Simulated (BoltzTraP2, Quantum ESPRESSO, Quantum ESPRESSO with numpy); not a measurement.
# NaCl: polar coupling, polarons and model mobilities

Wanted: Fröhlich constants, polaron energies and a first estimate of mobilities in NaCl.

Main program and level: Quantum ESPRESSO 7.5; DFT PBE, scalar-relativistic, plane waves, PseudoDojo norm-conserving pseudopotentials.

The database entry behind the starting cell differs from later determinations by our own check (an axis about 0.4 % short against later determinations), so it need not match the best structure at ambient conditions.

### 1. Starting point

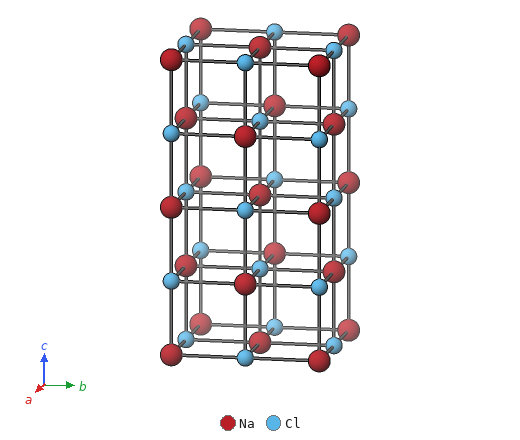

The cell as given, slightly off an axis (sodium red, chlorine blue). 1×1×2 cells are drawn. This picture shows the conventional cell, with its axes. Some periodic images of atoms are drawn too.

Structure file:

```cif
data_structure
_symmetry_space_group_name_H-M 'Fm-3m'
_symmetry_Int_Tables_number 225
_cell_length_a 5.6200
_cell_length_b 5.6200
_cell_length_c 5.6200
_cell_angle_alpha 90.000
_cell_angle_beta 90.000
_cell_angle_gamma 90.000
_cell_volume 177.50
loop_
_atom_site_label
_atom_site_type_symbol
_atom_site_symmetry_multiplicity
_atom_site_Wyckoff_symbol
_atom_site_fract_x
_atom_site_fract_y
_atom_site_fract_z
_atom_site_occupancy
Na1 Na 4 a 0.00000 0.00000 0.00000 1
Cl1 Cl 4 b 0.50000 0.00000 0.00000 1
```

### 2. Ground state

The self-consistent density of the unstrained cell, on which its band runs build.

Input file scf.in:

```
 &control
    calculation='scf',
    prefix='x',
    outdir='./tmp',
    pseudo_dir='./pseudo',
    tprnfor=.true.,
    tstress=.true.,
 /
 &system
    ibrav=0,
    nat=2,
    ntyp=2,
    ecutwfc=88.0,
    occupations='fixed',
    nbnd=10,
 /
 &electrons
    conv_thr=1.0d-12,
    mixing_beta=0.7,
    electron_maxstep=100,
 /
ATOMIC_SPECIES
 Na     22.9898  Na.upf
 Cl     35.4500  Cl.upf
CELL_PARAMETERS angstrom
     0.000000000    2.810000000    2.810000000
     2.810000000    0.000000000    2.810000000
     2.810000000    2.810000000    0.000000000
ATOMIC_POSITIONS crystal
 Na     0.000000000   0.000000000   0.000000000
 Cl     0.500000000   0.500000000   0.500000000
K_POINTS automatic
 8 8 8 0 0 0
```

Launch:

```
> OMP_NUM_THREADS=1 mpirun -n 8 pw.x -nk 8 -in scf.in > scf.out
```

The program printed:

```text
Program PWSCF v.7.5

     This program is part of the open-source Quantum ESPRESSO suite
     for quantum simulation of materials; please cite
         "P. Giannozzi et al., J. Phys.:Condens. Matter 21 395502 (2009);
         "P. Giannozzi et al., J. Phys.:Condens. Matter 29 465901 (2017);
         "P. Giannozzi et al., J. Chem. Phys. 152 154105 (2020);
     in publications or presentations arising from this work. More details at

     Message from routine setup:
[...]
Total force =     0.000000     Total SCF correction =     0.000000

     Computing stress (Cartesian axis) and pressure

          total   stress  (Ry/bohr**3)                   (kbar)     P=       10.70
   0.00007276  -0.00000000  -0.00000000           10.70       -0.00       -0.00
  -0.00000000   0.00007276  -0.00000000           -0.00       10.70       -0.00
  -0.00000000  -0.00000000   0.00007276           -0.00       -0.00       10.70

     Writing all to output data dir ./tmp/x.save/ :
     XML data file, charge density, pseudopotentials, collected wavefunctions

   JOB DONE.
[key lines of the parts left out:]
!    total energy              =    -124.49261760 Ry
convergence has been achieved in  11 iterations
```

Wall time 4.2 s (8 MPI ranks of Arm Neoverse V2, shared host); peak memory 0.08 GiB.

This step gave:

* free energy: -1693.8084 eV
* energy per atom: -846.9042 eV
* volume per atom: 22.19 Å³
* pressure: 1.070 GPa
* gap on the ground-state mesh: 5.150 eV

At this level the gap is 5.15 eV on the k-mesh of the self-consistent run, which can miss the band edges.

### 3. Curvature at the band edges

Central differences along 13 directions give the curvature at each extremum. Two step lengths are used, which the caption names.

Input file bands.in:

```
 &control
  verbosity = 'high'
    calculation='bands',
    prefix='x',
    outdir='./tmp',
    pseudo_dir='./pseudo',
 /
 &system
  nbnd = 16
    ibrav=0,
    nat=2,
    ntyp=2,
    ecutwfc=88.0,
    occupations='fixed',
 /
 &electrons
  diago_full_acc = .true.
  diago_thr_init = 1.0d-9
    conv_thr=1.0d-12,
    mixing_beta=0.7,
    electron_maxstep=100,
 /
ATOMIC_SPECIES
 Na     22.9898  Na.upf
 Cl     35.4500  Cl.upf
CELL_PARAMETERS angstrom
     0.000000000    2.810000000    2.810000000
     2.810000000    0.000000000    2.810000000
     2.810000000    2.810000000    0.000000000
ATOMIC_POSITIONS crystal
 Na     0.000000000   0.000000000   0.000000000
 Cl     0.500000000   0.500000000   0.500000000
K_POINTS crystal
 106
   0.000000000  0.000000000  0.000000000 1
   0.000000000  0.003577803  0.003577803 1
   0.003577803  0.000000000  0.003577803 1
   0.003577803  0.003577803  0.000000000 1
   0.002529889  0.002529889  0.005059778 1
  -0.002529889  0.002529889  0.000000000 1
   0.002529889  0.005059778  0.002529889 1
  -0.002529889  0.000000000  0.002529889 1
      [... 98 more points cut here ...]
```

Launch:

```
> OMP_NUM_THREADS=1 mpirun -n 8 pw.x -nk 8 -in bands.in > bands.out
```

The program printed:

```text
[banner, memory and clock lines left out]
Program PWSCF v.7.5

     Atomic positions and unit cell read from directory:
     ./tmp/x.save/

     Message from routine setup:
     using ibrav=0 with symmetry is DISCOURAGED, use correct ibrav instead

     G-vector sticks info

     bravais-lattice index     =            0
     lattice parameter (alat)  =       7.5097  a.u.
     unit-cell volume          =     299.4646 (a.u.)^3
     number of atoms/cell      =            2
     number of atomic types    =            2
     number of electrons       =        16.00
[...]
k = 0.0051-0.0000 0.0000 (  4279 PWs)   bands (ev):

   -47.7594 -19.6838 -19.6838 -19.6838 -11.5394   1.1407   1.1410   1.1410
[...]
k =-0.0000 0.0051 0.0000 (  4279 PWs)   bands (ev):

[...]
k = 0.0000-0.0000 0.0051 (  4279 PWs)   bands (ev):

[...]
[... levels at further points cut ...]
          k = 0.0110-0.0110-0.0110 (  4243 PWs)   bands (ev):

   -47.7594 -19.6839 -19.6838 -19.6838 -11.5387   1.1346   1.1404   1.1404
     6.2995  12.1919  12.2064  12.2064  14.2891  14.2891  16.1052  18.3600

     XML data file, pseudopotentials, collected wavefunctions
```

Wall time 8.1 s (8 MPI ranks); peak memory 0.09 GiB.

This step gave:

```yaml
gap: 5.150 eV
least_direct_gap_at_the_extrema: 5.150 eV
```

Principal masses from central differences at 0.008 and 0.03 1/Å; none where several bands meet, where no mass tensor could be fitted or where the gap at the point is too small for a parabola; 0.04 and 0.08 1/Å away from Γ, where the plane-wave count jumps with k. Band extrema:

| band | point | k1 | k2 | k3 | valleys in the zone | degeneracy | E - E_VBM (eV) | direct gap there (eV) | m1 (m_e) | m2 (m_e) | m3 (m_e) | DOS mass of one valley (m_e) | conductivity mass (m_e) | non-parabolicity (1/eV) |
| --- | --- | --- | --- | --- | --- | --- | --- | --- | --- | --- | --- | --- | --- | --- |
| conduction | Γ | 0 | 0 | 0 | 1 | 1 | 5.15 | 5.15 | 0.398 | 0.398 | 0.398 | 0.398 | 0.398 | - |
| valence | Γ | 0 | 0 | 0 | 1 | 3 | 0 | 5.15 | - | - | - | - | - | - |

The refined gap is 5.150 eV, within a few meV of the value on the ground-state mesh. The valence top is threefold here, which spin–orbit coupling would split.

### 4. Deformation potentials

Levels of different cells share no zero. Differences between bands need none; single edges are taken against the potential at the nuclei and a deep semicore band.

This step: DFT PBE, scalar-relativistic, plane waves, PseudoDojo norm-conserving pseudopotentials (Quantum ESPRESSO with numpy post-processing).

This step gave:

| Property | Result |
| --- | --- |
| bulk modulus | 28.6 GPa |
| conduction volume potential | -2.027 eV, from the deepest semicore band |
| valence volume potential | 1.892 eV, from the deepest semicore band |
| C11 | 58.6 GPa |
| C12 | 13.6 GPa |
| C44 | 12.6 GPa |
| shear deformation potential b | 0.264 eV (Bir-Pikus, valence band at Γ) |
| shear deformation potential d | -2.16 eV (Bir-Pikus, valence band at Γ) |
| effective acoustic potentials | 2.03, 3.3 eV, electrons and holes, as the scattering model takes them: the volume part, with a shear part where a uniaxial potential or b and d were obtained; below cubic symmetry the r.m.s. over the strain directions that were run, each counted once |
| volume deformation potential of the gap | -3.919 eV, dE_gap/dlnV |
| pressure coefficient of the gap | 137.1 meV/GPa |

Central differences at +-0.01; hydro per unit volume strain; trig: xy = yz = xz; mean over a degenerate set; potential at the nuclei: smooth potential under a Gaussian of 0.2 Å, mean over atoms; neither reference gives absolute potentials. Deformation, by row:

| strain | band | point | kx (Å⁻¹) | ky (Å⁻¹) | kz (Å⁻¹) | dE/d(strain), from the electrostatic potential at the nuclei (eV) | the same from the deepest semicore band (eV) | lowest branch less the mean (eV) | highest branch less the mean (eV) |
| --- | --- | --- | --- | --- | --- | --- | --- | --- | --- |
| hydro | conduction | Γ | 0 | 0 | 0 | -3.181 | -2.027 | - | - |
| hydro | valence | Γ | 0 | 0 | 0 | 0.738 | 1.892 | 0 | 0 |
| zz | conduction | Γ | 0 | 0 | 0 | -3.176 | -2.023 | - | - |
| zz | valence | Γ | 0 | 0 | 0 | 0.74 | 1.893 | -0.264 | 0.529 |
| trig | conduction | Γ | 0 | 0 | 0 | -0.021 | -0.017 | - | - |
| trig | valence | Γ | 0 | 0 | 0 | 0.005 | 0.01 | -7.482 | 3.741 |

One per cent more volume, by uniform scaling, moves the gap of 5.15 eV by -39 meV.

### 5. Zone-centre phonons and dielectric response

The response to fields and displacements at Γ gives ε∞, the Born charges and the optical modes.

This step: DFT PBE, scalar-relativistic, plane waves, PseudoDojo norm-conserving pseudopotentials (Quantum ESPRESSO 7.5).

Input file ph.in:

```
phonons
 &inputph
    prefix='x',
    outdir='./tmp',
    fildyn='g.dyn',
    tr2_ph=1.0d-16,
    epsil=.true.,
 /
0.000000000 0.000000000 0.000000000
```

scf.in is that of step 2.

Launch:

```
> OMP_NUM_THREADS=1 mpirun -n 8 ph.x -nk 8 -in ph.in > ph.out
```

The program printed:

```text
[banner, memory and clock lines left out]
Program PHONON v.7.5

     ./tmp/x.save/

     IMPORTANT: XC functional enforced from input :
     Exchange-correlation= PBE
                           (   1   4   3   4   0   0   0)
     Any further DFT definition will be discarded
     Please, verify this is what you really want

     G-vector sticks info

     Reading collected, re-writing distributed wavefunctions in ./tmp/

     Number and degeneracy of irreps per q-point
       N         xq(1)         xq(2)         xq(3)   N irreps
[...]
freq (    1) =       1.811749 [THz] =      60.433426 [cm-1]
     freq (    2) =       1.811749 [THz] =      60.433426 [cm-1]
     freq (    3) =       1.811749 [THz] =      60.433426 [cm-1]
     freq (    4) =       5.743581 [THz] =     191.585246 [cm-1]
     freq (    5) =       5.743581 [THz] =     191.585246 [cm-1]
     freq (    6) =       5.743581 [THz] =     191.585246 [cm-1]
 **************************************************************************

     Mode symmetry, O_h (m-3m)  point group:

     freq (   1-   3) =         60.4  [cm-1]   --> T_1u G_15  G_4- I
     freq (   4-   6) =        191.6  [cm-1]   --> T_1u G_15  G_4- I
```

It took 54 s on 8 MPI ranks; peak memory 0.39 GiB; 7.2 min of CPU time.

This step gave:

```
Γ frequencies : 60.43, 60.43, 60.43, 191.6, 191.6, 191.6 cm⁻¹ (negative: imaginary), no sum rule, no LO-TO term
Γ symmetry    : T_1u G_15 G_4- I, T_1u G_15 G_4- I, T_1u G_15 G_4- I, T_1u G_15 G_4- I, T_1u G_15 G_4- I, T_1u G_15 G_4- I
```

ε∞:

```
2.52 0.00 0.00
0.00 2.52 0.00
0.00 0.00 2.52
```

Born charge (rows field, columns displacement), before the sum rule (e), principal values of the symmetric part by kind of site:

| atom | atoms with these values | low | middle | high | mean |
| --- | --- | --- | --- | --- | --- |
| Na1 | 1 | 1.10 | 1.10 | 1.10 | 1.10 |
| Cl2 | 1 | -1.10 | -1.10 | -1.10 | -1.10 |

In full for Na1:

```
1.10 0.00 0.00
0.00 1.10 0.00
0.00 0.00 1.10
```

Normalised displacements of the dynamical-matrix file; no sum rule. The modes at Γ (shares of kinetic energy by element, %):

| mode | frequency (cm⁻¹) | symmetry | Na % | Cl % |
| --- | --- | --- | --- | --- |
| 1 | 60.4 | T_1u G_15 G_4- I | 23 | 77 |
| 2 | 60.4 | T_1u G_15 G_4- I | 23 | 77 |
| 3 | 60.4 | T_1u G_15 G_4- I | 23 | 77 |
| 4 | 191.6 | T_1u G_15 G_4- I | 77 | 23 |
| 5 | 191.6 | T_1u G_15 G_4- I | 77 | 23 |
| 6 | 191.6 | T_1u G_15 G_4- I | 77 | 23 |

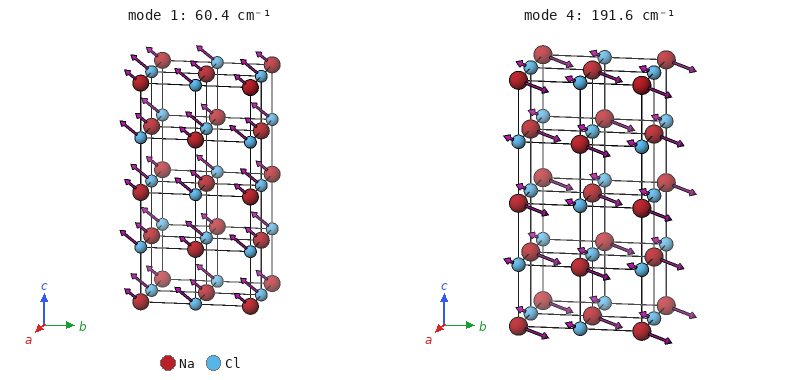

Displacement patterns of modes 1 and 4 at Γ; arrows are exaggerated. 1×1×2 conventional cells are drawn. Some periodic images of atoms are drawn too.

### 6. Modes, infrared intensities and the static constant

The dynamical matrix is diagonalised with the sum rule, and the modes' dipoles give the ionic part of the static constant.

Input file dynmat.in:

```
 &input
    fildyn='g.dyn',
    asr='simple',
    fileig='dynmat.eig',
    lperm=.true.,
 /
```

Launch:

```
> dynmat.x -in dynmat.in > dynmat.out
```

The program printed:

```text
[banner, memory and clock lines left out]
Program DYNMAT v.7.5

     Reading Dynamical Matrix from file g.dyn
     ...Force constants read
     ...epsilon and Z* read
     A direction for q was not specified:TO-LO splitting will be absent

     Polarizability (A^3 units)
     multiply by 0.663670 for Clausius-Mossotti correction
         5.368757    0.000000    0.000000
         0.000000    5.368757    0.000000
         0.000000    0.000000    5.368757

     IR activities are in (D/A)^2/amu units

# mode   [cm-1]    [THz]      IR
    1     -0.00   -0.0000    0.0000
    2     -0.00   -0.0000    0.0000
    3     -0.00   -0.0000    0.0000
    4    168.22    5.0430    1.9910
    5    168.22    5.0430    1.9910
    6    168.22    5.0430    1.9910

Electronic dielectric permittivity tensor (relative, adimensional)
[...]
... with zone-center polar mode contributions
[...]
0.000000    5.902129    0.000000
         0.000000    0.000000    5.902129
```

Elapsed: 0.47 s, on 1 thread; peak memory 0.39 GiB.

This step gave:

| Quantity | Value |
| --- | --- |
| frequencies | 0, 0, 0, 168.2, 168.2, 168.2 cm⁻¹ |

Unit eigenvectors of the mass-weighted matrix after the sum rule; no LO-TO term. Modes at Γ, with each element's share of the kinetic energy:

| mode | frequency (cm⁻¹) | symmetry | Na % | Cl % |
| --- | --- | --- | --- | --- |
| 1 | 0.0 | T_1u G_15 G_4- I | 39 | 61 |
| 2 | 0.0 | T_1u G_15 G_4- I | 39 | 61 |
| 3 | 0.0 | T_1u G_15 G_4- I | 39 | 61 |
| 4 | 168.2 | T_1u G_15 G_4- I | 61 | 39 |
| 5 | 168.2 | T_1u G_15 G_4- I | 61 | 39 |
| 6 | 168.2 | T_1u G_15 G_4- I | 61 | 39 |

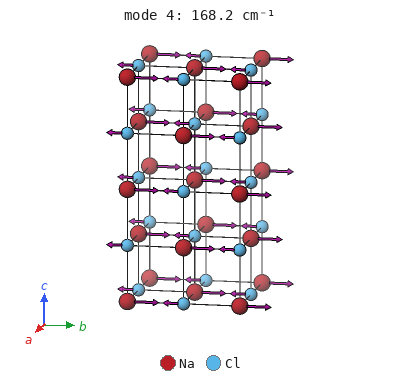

Displacement patterns of mode 4 at Γ; arrows are exaggerated. 1×1×2 conventional cells are drawn. Some periodic images of atoms are drawn too.

Each mode apart, no LO-TO term. Infrared lines, with heights relative to the strongest:

| position (cm⁻¹) | lines merged | label | IR intensity, relative |
| --- | --- | --- | --- |
| 168 | 3 | T_1u G_15 G_4- I | 100 |

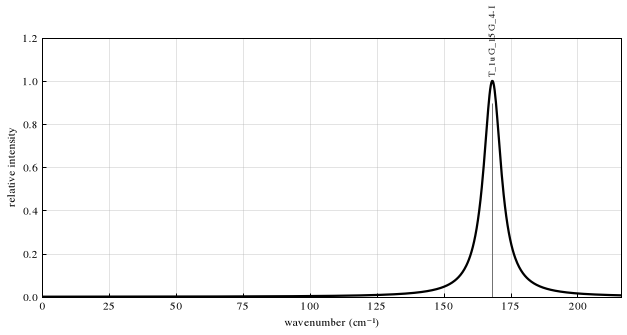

The infrared spectrum, broadened with Lorentzians of width 8 cm⁻¹; bars mark the lines.

ε₀ (ions relaxed, fixed cell):

```
5.90 0.00 0.00
0.00 5.90 0.00
0.00 0.00 5.90
```

### 7. Zone-centre modes with the field of longitudinal waves

Input file dynmat.in:

```
 &input
    fildyn='g.dyn',
    asr='simple',
    fileig='dynmat.eig',
    q(1)=1.0,
    q(2)=0.0,
    q(3)=0.0,
 /
```

Launch:

```
> dynmat.x -in dynmat.in > dynmat.out
```

The program printed:

```text
[banner, memory and clock lines left out]
Program DYNMAT v.7.5

     Reading Dynamical Matrix from file g.dyn
     ...Force constants read
     ...epsilon and Z* read

     Polarizability (A^3 units)
     multiply by 0.663670 for Clausius-Mossotti correction
         5.368757    0.000000    0.000000
         0.000000    5.368757    0.000000
         0.000000    0.000000    5.368757

     IR activities are in (D/A)^2/amu units

# mode   [cm-1]    [THz]      IR
    1     -0.00   -0.0000    0.0000
    2     -0.00   -0.0000    0.0000
    3     -0.00   -0.0000    0.0000
    4    168.22    5.0430    1.9910
    5    168.22    5.0430    1.9910
    6    257.42    7.7173    1.9910
```

Wall time 0.47 s (1 thread); peak memory 0.39 GiB.

Numbers from this step:

```
frequencies : 0, 0, 0, 168.2, 168.2, 257.4 cm⁻¹
```

### 8. Polaron and mobility models

The masses and dielectric data now enter closed formulas: Feynman's polaron for polar coupling, and, with the potentials and the stiffness, relaxation times for acoustic, polar and impurity scattering.

This step: DFT PBE, scalar-relativistic, plane waves, PseudoDojo norm-conserving pseudopotentials (Quantum ESPRESSO with numpy post-processing).

Numbers from this step:

```yaml
electron_hydrogenic_level: 155 meV, effective-mass donor or acceptor, conductivity mass and static constant
electron_bohr_radius: 7.85 Å
```

(Continued in part 2 of 2.)

[Launcher and loader lines and one remark on files are left out of these logs.]

[Logs are printed without paths, hosts, clocks, repeated set-up lines and the standing remarks that a program may print on its own settings, such as how far it seeks lower states.]

[Hosts, paths, dates, database ids (printed as entryN), source tags and the programs' standing remarks are cut or masked in the printed files.]
